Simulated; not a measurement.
# AlNa− (doublet): PBE, r2SCAN, PBE0, B3LYP, BHLYP, wB97M-V, B2PLYP over vertical spin and charge gaps, aug-cc-pVDZ

How well do these functionals follow the top wave-function level for AlNa− (doublet) over vertical spin and charge gaps?

Method: aug-cc-pVDZ, all electrons in the functionals, frozen cores in the correlation of double hybrids and RPA; program: unnamed code, Gaussian basis.

Plan: PBE, r2SCAN, PBE0, B3LYP, BHLYP, wB97M-V, B2PLYP, at charge -1, doublet; charge -1, quartet; charge 0, singlet; charge 0, triplet (not every functional at every point).

26 further runs of the same task are left out: 10 for a known fault of the program, 7 that didn't finish, 9 set aside as unsound or not needed.

## 1. The geometry

The geometry is a PBE0/def2-TZVPD stationary point (not a proven minimum).

2 atoms, charge -1, spin multiplicity 2.

Atoms are counted from 1 here; the program's logs count them from 0.

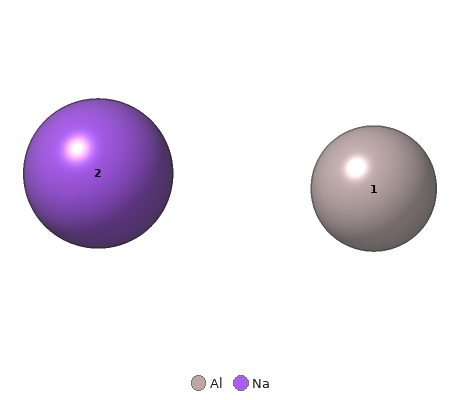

The structure; aluminium light grey, sodium purple; atoms are numbered from 1 in the order of the file.

As a file:

```csv
atom,x (Å),y (Å),z (Å)
Al1,0.00000,0.00000,0.00000
Na2,0.00000,0.00000,3.17330
```

No dispersion term is added; wB97M-V holds VV10 nonlocal correlation. B3LYP takes the VWN-RPA correlation.

The geometry shown and the zero of energy belong to the point charge -1, doublet. The yardstick, FCI, and other wave-function levels (R restricted, U unrestricted, valence and pair active spaces) come from earlier runs.

## 2. PBE, charge -1, doublet

in.yaml reads:

```yaml
crystal:
  periodic: [false, false, false]
  atoms:
    - {symbol: Al, position_ang: [0.000000, 0.000000, 0.000000]}
    - {symbol: Na, position_ang: [0.000000, 0.000000, 3.173300]}
basis:
  gaussian: {orbitals: aug-cc-pVDZ}
total_charge: -1
magnetization: {spin_polarized: true, initial_magnetization: 1}
hamiltonian: {xc: {name: PBE}}
output: {orbitals: {seedname: orbitals}}
```

The run is started by

```sh
> dft run in.yaml --threads 1 --pin off --events-out ev --progress --plain --max-ram 2393MiB
```

Standard output (excerpt; [...] marks lines left out):

```text
Functional definition: PBE
  name "PBE"
  cite "Perdew, Burke & Ernzerhof, Phys. Rev. Lett. 77, 3865 (1996) doi:10.1103/PhysRevLett.77.3865"
  parent pbe
[...]
623 factors; their error is unknown
[...]
mean field -11005.45910682 eV, -404.4431624075 hartree, gradient 6.6e-6 eV, S^2 0.989478; 15 other end points of the search recorded, 0 dependent functions left out
reference -11005.45915557 eV, -404.4431641992 hartree; 13, 12 occupied and 41, 42 virtual orbitals, 623 factors
Total energy: -11005.45915557 eV, -404.4431641992 hartree
```

Run time: 25 s. Hardware: 1 thread of Arm Neoverse V1, shared host.

From the report: ⟨S²⟩ of the determinant 0.989 (pure doublet: 0.75).

## 3. PBE, charge -1, quartet

Edit in.yaml of step 2 so:

```diff
@@ -8,3 +8,3 @@
 total_charge: -1
-magnetization: {spin_polarized: true, initial_magnetization: 1}
+magnetization: {spin_polarized: true, initial_magnetization: 3}
 hamiltonian: {xc: {name: PBE}}
```

Launched as before.

Standard output (excerpt; [...] marks lines left out):

```text
Functional definition: PBE
  name "PBE"
  cite "Perdew, Burke & Ernzerhof, Phys. Rev. Lett. 77, 3865 (1996) doi:10.1103/PhysRevLett.77.3865"
  parent pbe
[...]
623 factors; their error is unknown
[...]
mean field -11005.15897790 eV, -404.4321328731 hartree, gradient 1.7e-6 eV, S^2 3.751614; 11 other end points of the search recorded, 0 dependent functions left out
reference -11005.15902963 eV, -404.4321347741 hartree; 14, 11 occupied and 40, 43 virtual orbitals, 623 factors
Total energy: -11005.15902963 eV, -404.4321347741 hartree
```

Wall time 16 s (1 thread of Arm Neoverse V1, shared host).

From the report: ⟨S²⟩ of the determinant 3.752 (pure quartet: 3.75).

From charge -1, doublet: +29.0 kJ/mol.

## 4. PBE, charge 0, singlet

Edit in.yaml of step 3 so:

```diff
@@ -7,4 +7,3 @@
   gaussian: {orbitals: aug-cc-pVDZ}
-total_charge: -1
-magnetization: {spin_polarized: true, initial_magnetization: 3}
+magnetization: {spin_polarized: true, initial_magnetization: 0}
 hamiltonian: {xc: {name: PBE}}
```

The command is unchanged.

Standard output (excerpt; [...] marks lines left out):

```text
Functional definition: PBE
  name "PBE"
  cite "Perdew, Burke & Ernzerhof, Phys. Rev. Lett. 77, 3865 (1996) doi:10.1103/PhysRevLett.77.3865"
  parent pbe
[...]
623 factors; their error is unknown
[...]
mean field -11004.69367413 eV, -404.4150332750 hartree, gradient 1.5e-5 eV, S^2 0.453240; 14 other end points of the search recorded, 0 dependent functions left out
reference -11004.69372985 eV, -404.4150353226 hartree; 12, 12 occupied and 42, 42 virtual orbitals, 623 factors
Total energy: -11004.69372985 eV, -404.4150353226 hartree
```

Wall time 14 s (1 thread of Arm Neoverse V1, shared host).

From the report: ⟨S²⟩ of the determinant 0.453 (pure singlet: 0.00).

From charge -1, doublet: +73.9 kJ/mol.

## 5. PBE, charge 0, triplet

Edit in.yaml of step 4 so:

```diff
@@ -7,3 +7,3 @@
   gaussian: {orbitals: aug-cc-pVDZ}
-magnetization: {spin_polarized: true, initial_magnetization: 0}
+magnetization: {spin_polarized: true, initial_magnetization: 2}
 hamiltonian: {xc: {name: PBE}}
```

Same command.

Standard output (excerpt; [...] marks lines left out):

```text
Functional definition: PBE
  name "PBE"
  cite "Perdew, Burke & Ernzerhof, Phys. Rev. Lett. 77, 3865 (1996) doi:10.1103/PhysRevLett.77.3865"
  parent pbe
[...]
623 factors; their error is unknown
[...]
mean field -11004.45821849 eV, -404.4063804398 hartree, gradient 7.4e-6 eV, S^2 2.003737; 10 other end points of the search recorded, 0 dependent functions left out
reference -11004.45827869 eV, -404.4063826523 hartree; 13, 11 occupied and 41, 43 virtual orbitals, 623 factors
Total energy: -11004.45827869 eV, -404.4063826523 hartree
```

Run time: 10 s. Hardware: 1 thread of Arm Neoverse V1, shared host.

From the report: ⟨S²⟩ of the determinant 2.004 (pure triplet: 2.00).

From charge -1, doublet: +96.6 kJ/mol.

## 6. r2SCAN, charge -1, doublet

in.yaml reads:

```yaml
crystal:
  periodic: [false, false, false]
  atoms:
    - {symbol: Al, position_ang: [0.000000, 0.000000, 0.000000]}
    - {symbol: Na, position_ang: [0.000000, 0.000000, 3.173300]}
basis:
  gaussian: {orbitals: aug-cc-pVDZ}
total_charge: -1
magnetization: {spin_polarized: true, initial_magnetization: 1}
hamiltonian: {xc: {name: r2SCAN}}
output: {forces: true}
```

Launched as before.

Standard output (excerpt; [...] marks lines left out):

```text
Functional definition: r2SCAN
  name "r2SCAN"
  cite "Furness, Kaplan, Ning, Perdew & Sun, J. Phys. Chem. Lett. 11, 8208 (2020) doi:10.1021/acs.jpclett.0c02405"
  cite "Furness, Kaplan, Ning, Perdew & Sun, J. Phys. Chem. Lett. 11, 9248 (2020) doi:10.1021/acs.jpclett.0c03077"
  parent r2scan
[...]
623 factors; their error is unknown
[...]
mean field -11010.56479510 eV, -404.6307929910 hartree, gradient 8.1e-6 eV, S^2 1.281132; 21 other end points of the search recorded, 0 dependent functions left out
[...]
reference -11010.56500987 eV, -404.6308008836 hartree; 13, 12 occupied and 41, 42 virtual orbitals, 623 factors
Total energy: -11010.56500987 eV, -404.6308008836 hartree
Atom 0 at     0.000000     0.000000     0.000000 Å, force     0.000000    -0.000000    -0.037216 eV/Å
Atom 1 at     0.000000     0.000000     3.173300 Å, force     0.000000     0.000000     0.037216 eV/Å
Dipole moment:    -0.000000     0.000000    -0.373298 e Å
```

Wall time 79 s (1 thread of Arm Neoverse V1, shared host).

From the report: ⟨S²⟩ of the determinant 1.281 (pure doublet: 0.75). The determinant is far from a pure spin state, so its energy mixes those of several spin states (harmless only where they are near-degenerate, as at dissociation).

## 7. r2SCAN, charge -1, quartet

Edit in.yaml of step 6 so:

```diff
@@ -8,3 +8,3 @@
 total_charge: -1
-magnetization: {spin_polarized: true, initial_magnetization: 1}
+magnetization: {spin_polarized: true, initial_magnetization: 3}
 hamiltonian: {xc: {name: r2SCAN}}
```

The command is unchanged.

Standard output (excerpt; [...] marks lines left out):

```text
Functional definition: r2SCAN
  name "r2SCAN"
  cite "Furness, Kaplan, Ning, Perdew & Sun, J. Phys. Chem. Lett. 11, 8208 (2020) doi:10.1021/acs.jpclett.0c02405"
  cite "Furness, Kaplan, Ning, Perdew & Sun, J. Phys. Chem. Lett. 11, 9248 (2020) doi:10.1021/acs.jpclett.0c03077"
  parent r2scan
[...]
623 factors; their error is unknown
[...]
mean field -11010.35778961 eV, -404.6231856795 hartree, gradient 9.5e-6 eV, S^2 3.755657; 12 other end points of the search recorded, 0 dependent functions left out
[...]
reference -11010.35796051 eV, -404.6231919600 hartree; 14, 11 occupied and 40, 43 virtual orbitals, 623 factors
Total energy: -11010.35796051 eV, -404.6231919600 hartree
Atom 0 at     0.000000     0.000000     0.000000 Å, force     0.000000    -0.000000     0.283509 eV/Å
Atom 1 at     0.000000     0.000000     3.173300 Å, force    -0.000000    -0.000000    -0.283509 eV/Å
Dipole moment:     0.000000     0.000000     0.614234 e Å
```

It took 38 s on 1 thread of Arm Neoverse V1, shared host.

From the report: ⟨S²⟩ of the determinant 3.756 (pure quartet: 3.75).

From charge -1, doublet: +20.0 kJ/mol.

## 8. r2SCAN, charge 0, singlet

in.yaml reads:

```yaml
crystal:
  periodic: [false, false, false]
  atoms:
    - {symbol: Al, position_ang: [0.000000, 0.000000, 0.000000]}
    - {symbol: Na, position_ang: [0.000000, 0.000000, 3.173300]}
basis:
  gaussian: {orbitals: aug-cc-pVDZ}
magnetization: {spin_polarized: true, initial_magnetization: 0}
hamiltonian: {xc: {name: r2SCAN}}
```

Launched as before.

Standard output (excerpt; [...] marks lines left out):

```text
Functional definition: r2SCAN
  name "r2SCAN"
  cite "Furness, Kaplan, Ning, Perdew & Sun, J. Phys. Chem. Lett. 11, 8208 (2020) doi:10.1021/acs.jpclett.0c02405"
  cite "Furness, Kaplan, Ning, Perdew & Sun, J. Phys. Chem. Lett. 11, 9248 (2020) doi:10.1021/acs.jpclett.0c03077"
  parent r2scan
[...]
623 factors; their error is unknown
[...]
mean field -11009.75769180 eV, -404.6011324918 hartree, gradient 3.0e-6 eV, S^2 0.708298; 18 other end points of the search recorded, 0 dependent functions left out
reference -11009.75773818 eV, -404.6011341965 hartree; 12, 12 occupied and 42, 42 virtual orbitals, 623 factors
Total energy: -11009.75773818 eV, -404.6011341965 hartree
```

Run time: 44 s. Hardware: 1 thread of Arm Neoverse V1, shared host.

From the report: ⟨S²⟩ of the determinant 0.708 (pure singlet: 0.00). The determinant is far from a pure spin state, so its energy mixes those of several spin states (harmless only where they are near-degenerate, as at dissociation).

From charge -1, doublet: +77.9 kJ/mol.

## 9. r2SCAN, charge 0, triplet

Edit in.yaml of step 8 so:

```diff
@@ -7,3 +7,4 @@
   gaussian: {orbitals: aug-cc-pVDZ}
-magnetization: {spin_polarized: true, initial_magnetization: 0}
+magnetization: {spin_polarized: true, initial_magnetization: 2}
 hamiltonian: {xc: {name: r2SCAN}}
+output: {forces: true}
```

The command is unchanged.

Standard output (excerpt; [...] marks lines left out):

```text
Functional definition: r2SCAN
  name "r2SCAN"
  cite "Furness, Kaplan, Ning, Perdew & Sun, J. Phys. Chem. Lett. 11, 8208 (2020) doi:10.1021/acs.jpclett.0c02405"
  cite "Furness, Kaplan, Ning, Perdew & Sun, J. Phys. Chem. Lett. 11, 9248 (2020) doi:10.1021/acs.jpclett.0c03077"
  parent r2scan
[...]
623 factors; their error is unknown
[...]
mean field -11009.66561229 eV, -404.5977486324 hartree, gradient 2.9e-6 eV, S^2 2.011315; 12 other end points of the search recorded, 0 dependent functions left out
[...]
reference -11009.66565964 eV, -404.5977503722 hartree; 13, 11 occupied and 41, 43 virtual orbitals, 623 factors
Total energy: -11009.66565964 eV, -404.5977503722 hartree
Atom 0 at     0.000000     0.000000     0.000000 Å, force    -0.000000     0.000000     0.208831 eV/Å
Atom 1 at     0.000000     0.000000     3.173300 Å, force    -0.000000     0.000000    -0.208831 eV/Å
Dipole moment:     0.000000     0.000000     1.050616 e Å
```

Wall time 20 s (1 thread of Arm Neoverse V1, shared host).

From the report: ⟨S²⟩ of the determinant 2.011 (pure triplet: 2.00).

From charge -1, doublet: +86.8 kJ/mol.

## 10. PBE0, charge -1, doublet

in.yaml reads:

```yaml
crystal:
  periodic: [false, false, false]
  atoms:
    - {symbol: Al, position_ang: [0.000000, 0.000000, 0.000000]}
    - {symbol: Na, position_ang: [0.000000, 0.000000, 3.173300]}
basis:
  gaussian: {orbitals: aug-cc-pVDZ}
total_charge: -1
magnetization: {spin_polarized: true, initial_magnetization: 1}
hamiltonian: {xc: {name: PBE0}}
output: {forces: true, orbitals: {seedname: orbitals}}
```

Same command.

Standard output (excerpt; [...] marks lines left out):

```text
Functional definition: PBE0
  name "PBE0"
  cite "Adamo & Barone, J. Chem. Phys. 110, 6158 (1999) doi:10.1063/1.478522"
  cite "Perdew, Burke & Ernzerhof, Phys. Rev. Lett. 77, 3865 (1996) doi:10.1103/PhysRevLett.77.3865"
  parent pbe
[...]
526 factors; integrals over basis functions are off by at most 3.7e-4 eV
[...]
mean field -11006.41486924 eV, -404.4782860288 hartree, gradient 1.0e-5 eV, S^2 1.231324; 8 other end points of the search recorded, 0 dependent functions left out
[...]
reference -11006.41490628 eV, -404.4782873900 hartree; 13, 12 occupied and 41, 42 virtual orbitals, 526 factors
Total energy: -11006.41490628 eV, -404.4782873900 hartree
Atom 0 at     0.000000     0.000000     0.000000 Å, force    -0.000000     0.000000    -0.029707 eV/Å
Atom 1 at     0.000000     0.000000     3.173300 Å, force     0.000000    -0.000000     0.029707 eV/Å
Dipole moment:    -0.000000     0.000000    -0.336252 e Å
```

It took 28 s on 1 thread of Arm Neoverse V1, shared host.

From the report: ⟨S²⟩ of the determinant 1.231 (pure doublet: 0.75).

## 11. PBE0, charge -1, quartet

Edit in.yaml of step 10 so:

```diff
@@ -8,3 +8,3 @@
 total_charge: -1
-magnetization: {spin_polarized: true, initial_magnetization: 1}
+magnetization: {spin_polarized: true, initial_magnetization: 3}
 hamiltonian: {xc: {name: PBE0}}
```

Same command.

Standard output (excerpt; [...] marks lines left out):

```text
Functional definition: PBE0
  name "PBE0"
  cite "Adamo & Barone, J. Chem. Phys. 110, 6158 (1999) doi:10.1063/1.478522"
  cite "Perdew, Burke & Ernzerhof, Phys. Rev. Lett. 77, 3865 (1996) doi:10.1103/PhysRevLett.77.3865"
  parent pbe
[...]
526 factors; integrals over basis functions are off by at most 3.7e-4 eV
[...]
mean field -11006.11432194 eV, -404.4672411192 hartree, gradient 2.4e-6 eV, S^2 3.754189; 12 other end points of the search recorded, 0 dependent functions left out
[...]
reference -11006.11436790 eV, -404.4672428080 hartree; 14, 11 occupied and 40, 43 virtual orbitals, 526 factors
Total energy: -11006.11436790 eV, -404.4672428080 hartree
Atom 0 at     0.000000     0.000000     0.000000 Å, force     0.000000     0.000000     0.262168 eV/Å
Atom 1 at     0.000000     0.000000     3.173300 Å, force    -0.000000    -0.000000    -0.262168 eV/Å
Dipole moment:     0.000000     0.000000     0.587763 e Å
```

Run time: 18 s. Hardware: 1 thread of Arm Neoverse V1, shared host.

From the report: ⟨S²⟩ of the determinant 3.754 (pure quartet: 3.75).

From charge -1, doublet: +29.0 kJ/mol.

Orbitals, density, ELF and potential are computed afterwards from the orbital file.

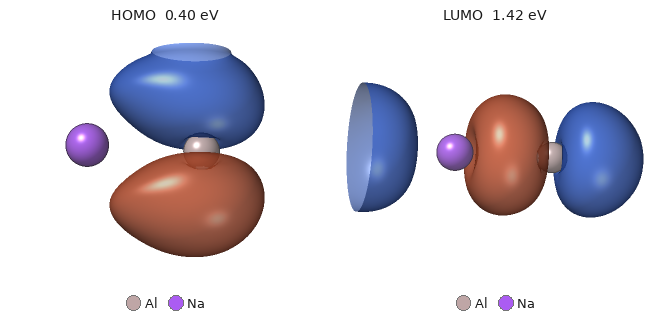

PBE0/aug-cc-pVDZ orbitals (alpha spin) near the gap, drawn at the value that encloses 70 % of each; the two colours are the two signs. The HOMO is diffuse and is cut off by the edge of the grid. The LUMO is diffuse and is cut off by the edge of the grid.

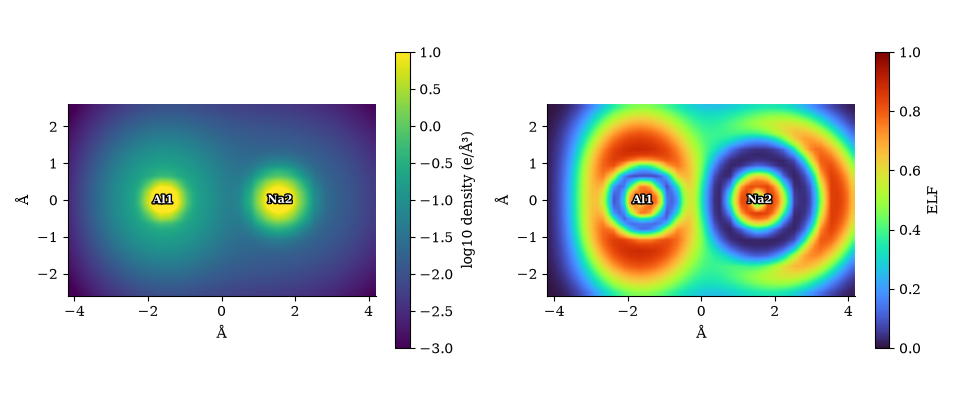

Density (left) and ELF (right) in a plane through or near 2 of the atoms.

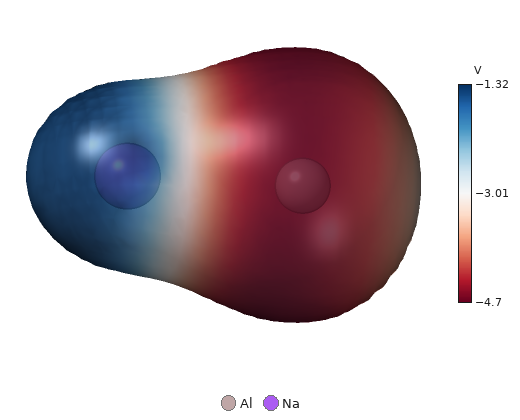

The potential that a unit positive charge feels on the 0.002 e/bohr³ surface, from -4.70 V near Al1 to -1.32 V near Na2.

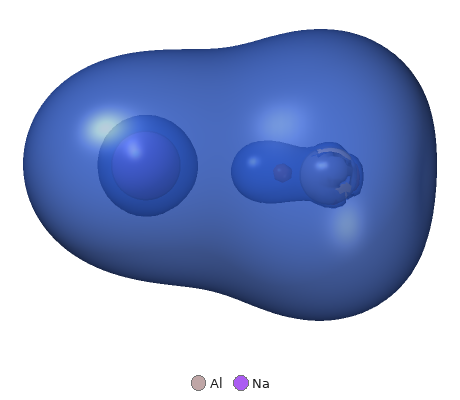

Spin density at ±0.01 e/Å³ (alpha excess blue, beta excess red).

## 12. PBE0, charge 0, singlet

in.yaml reads:

```yaml
crystal:
  periodic: [false, false, false]
  atoms:
    - {symbol: Al, position_ang: [0.000000, 0.000000, 0.000000]}
    - {symbol: Na, position_ang: [0.000000, 0.000000, 3.173300]}
basis:
  gaussian: {orbitals: aug-cc-pVDZ}
magnetization: {spin_polarized: true, initial_magnetization: 0}
hamiltonian: {xc: {name: PBE0}}
output: {orbitals: {seedname: orbitals}}
```

Launched as before.

Standard output (excerpt; [...] marks lines left out):

```text
Functional definition: PBE0
  name "PBE0"
  cite "Adamo & Barone, J. Chem. Phys. 110, 6158 (1999) doi:10.1063/1.478522"
  cite "Perdew, Burke & Ernzerhof, Phys. Rev. Lett. 77, 3865 (1996) doi:10.1103/PhysRevLett.77.3865"
  parent pbe
[...]
526 factors; integrals over basis functions are off by at most 3.7e-4 eV
[...]
mean field -11005.65256691 eV, -404.4502719347 hartree, gradient 9.5e-6 eV, S^2 0.517901; 10 other end points of the search recorded, 0 dependent functions left out
reference -11005.65260846 eV, -404.4502734616 hartree; 12, 12 occupied and 42, 42 virtual orbitals, 526 factors
Total energy: -11005.65260846 eV, -404.4502734616 hartree
```

Wall time 9.5 s (1 thread of Arm Neoverse V1, shared host).

From the report: ⟨S²⟩ of the determinant 0.518 (pure singlet: 0.00). The determinant is far from a pure spin state, so its energy mixes those of several spin states (harmless only where they are near-degenerate, as at dissociation).

From charge -1, doublet: +73.6 kJ/mol.

(Part 1 of 3 ends here.)
